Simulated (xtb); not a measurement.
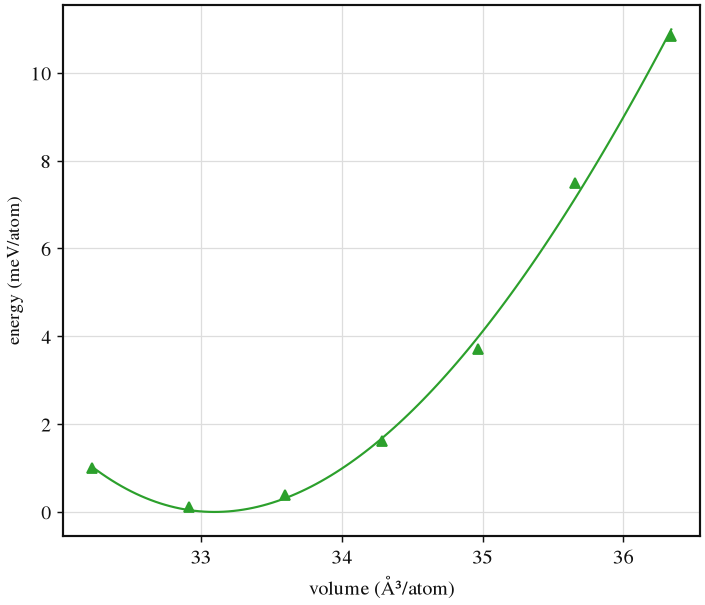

Plotted: energy against volume for BaScIn, space group R3m (No. 160) (cell built by us, not taken from a database).

Cell as given: a = 7.792 Å, b = 7.792 Å, c = 7.792 Å, α = 29.71°, β = 29.71°, γ = 29.71°; 3 atoms.

How it was computed, with xtb 6.7.1: interatomic potential or force field; energies at scaled volumes of the given cell, shape and fractions fixed, counted from the fit's minimum, third-order Birch-Murnaghan fit.

- method: GFN-FF
- potentials: GFN FF

Give the values behind the plot as a table.

| volume (Å³/atom) | energy (meV/atom) |
| --- | --- |
| 32.23 | 0.99 |
| 32.91 | 0.11 |
| 33.60 | 0.38 |
| 34.28 | 1.62 |
| 34.97 | 3.71 |
| 35.66 | 7.49 |
| 36.34 | 10.85 |

Note: periodic GFN-FF energy per atom depends on the supercell; shape and atomic fractions are frozen while scaling, which makes layered, chain and framework solids too stiff.

Cost: the xtb run behind this took 0.36 s (wall time) on one thread of Arm Neoverse N1. Command: `xtb POSCAR --gfnff --grad`. The host was shared with other jobs, which can slow a run.
